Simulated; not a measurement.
The system is HfS2 (model structure).

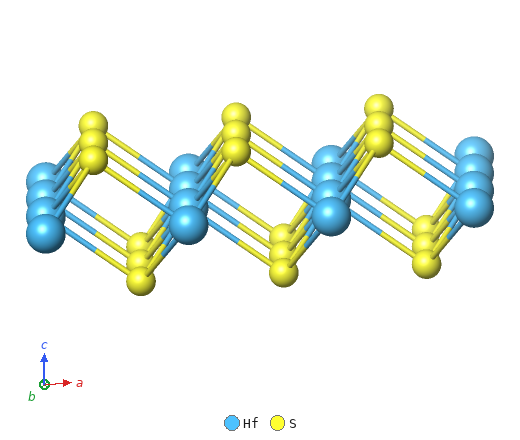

The structure (hafnium blue, sulfur yellow). 3×3×1 cells are drawn. Some periodic images of atoms are drawn too.

The cell holds 3 atoms: 1 Hf and 2 S. Its edges and angles: a = 3.654 Å, b = 3.654 Å, c = 17.890 Å, α = 90.0°, β = 90.0°, γ = 60.0°. All Ti replaced by Hf in a single layer of TiS2. Vacuum lies along c.

```xyz
3
Lattice="3.6538 -0.0001 0.0000 1.8270 3.1643 0.0000 0.0000 0.0000 17.8900" Properties=species:S:1:pos:R:3
Hf   -0.0018   -0.0011    8.9450
S     1.8246    1.0534   10.3895
S     3.6516    2.1081    7.5005
```

Level of theory: DFT, PBE, plane-wave PAW, default files, scalar-relativistic, independent-particle optical response without local fields. Settings: response mesh 18×18×1, line width 0.15 eV, cutoff 420 eV, fixed occupations, geometry relaxed. Values taken over the cell's volume include its vacuum. Excitons and phonon-assisted transitions are missing, and so are local fields; PBE gaps are as a rule too small, which pulls the onset down and the polarisability up.

Q: Give the absorbance of the free sheet against photon energy at this level of theory.

Light drives vertical transitions, so the absorption sets in only above the least direct gap, 2.07 eV, apart from the broadening. Distinct peaks of the absorbance of the free sheet, E ∥ x or y stand at 2.55, 5.40, 6.35 and 8.80 eV; the one at 2.55 eV is strongest. It passes 3 % of its top at 2 eV.

The absorbance of the free sheet, E ∥ x or y has structure finer than the step of the table below, so its rows give means over 0.5 eV, whole bins alone (the curve runs from 0 to 10 eV). Peaks (eV: height): 2.55: 19.0, 5.40: 17.0, 6.35: 17.3, 8.80: 11.4.

Table of absorbance of the free sheet, E ∥ x or y by photon energy; means over each step:

```csv
photon energy (eV),"absorbance of the free sheet, E ∥ x or y (%)"
1.5,2.8e-4
2.0,1.84
2.5,15.0
3.0,8.82
3.5,3.95
4.0,3.17
4.5,5.21
5.0,6.99
5.5,15.3
6.0,14.9
6.5,15.1
7.0,14.2
7.5,10.5
8.0,9.77
8.5,9.36
9.0,10.3
9.5,9.53
```

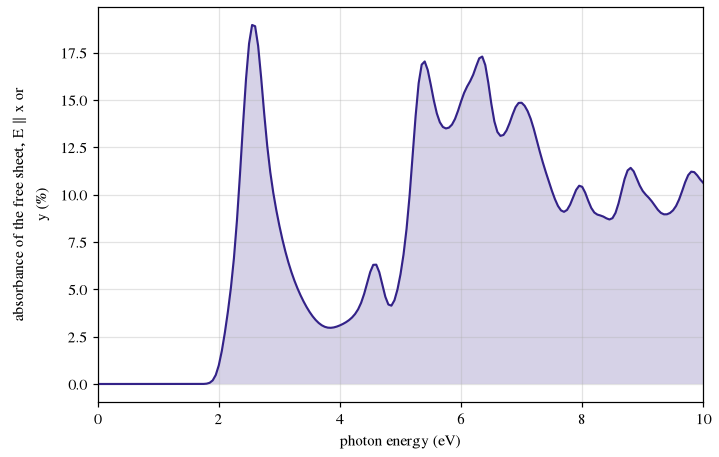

Absorbance of the free sheet, E ∥ x or y, plotted against photon energy.

The run (SCF and optical response, PBE, HfS2, 3 atoms, k-mesh 7×7×1, cutoff 420 eV, dense mesh 18×18×1) took 53 s on 4 threads of Arm Neoverse V2, shared host.

[Logs are printed without paths, hosts, clocks, repeated set-up lines and the standing remarks that a program may print on its own settings, such as how far it seeks lower states.]

[Hosts, paths, dates, database ids (printed as entryN), source tags and the programs' standing remarks are cut or masked in the printed files.]
